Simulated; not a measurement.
# Relaxation around Li on the Mg site in Li₆MgBr₈

Li on the Mg site in Li₆MgBr₈, a crystal with space group Fm3̄m: charge state −1, in a supercell of 60 atoms. The atoms were relaxed with PBEsol.

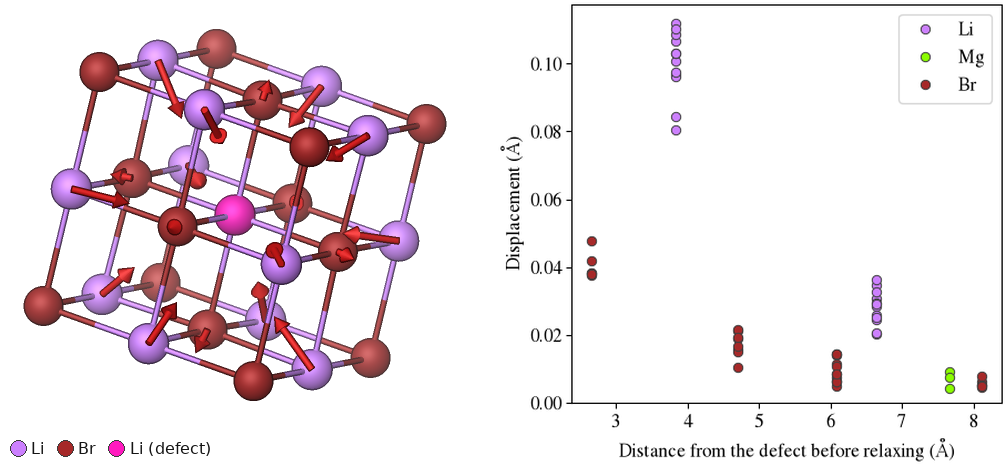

Left: the surroundings of the defect before relaxing, with arrows 13 times as long as the displacements. Right: how far each other atom moves.

The nearest neighbours of the Li atom are six Br. Their distance from it grows from 2.66 to 2.70 Å on average. The largest displacement of another atom is 0.11 Å; beyond 5.4 Å, half the shortest distance between a defect and its periodic image, no atom moves by more than 0.04 Å.

Measured cost: 47 s on 4 threads of Arm Neoverse V1, shared host (relaxation of atoms, PBEsol, Li25Mg3Br32, 60 atoms, charge -1, k-mesh 1×1×1, cutoff 420 eV).
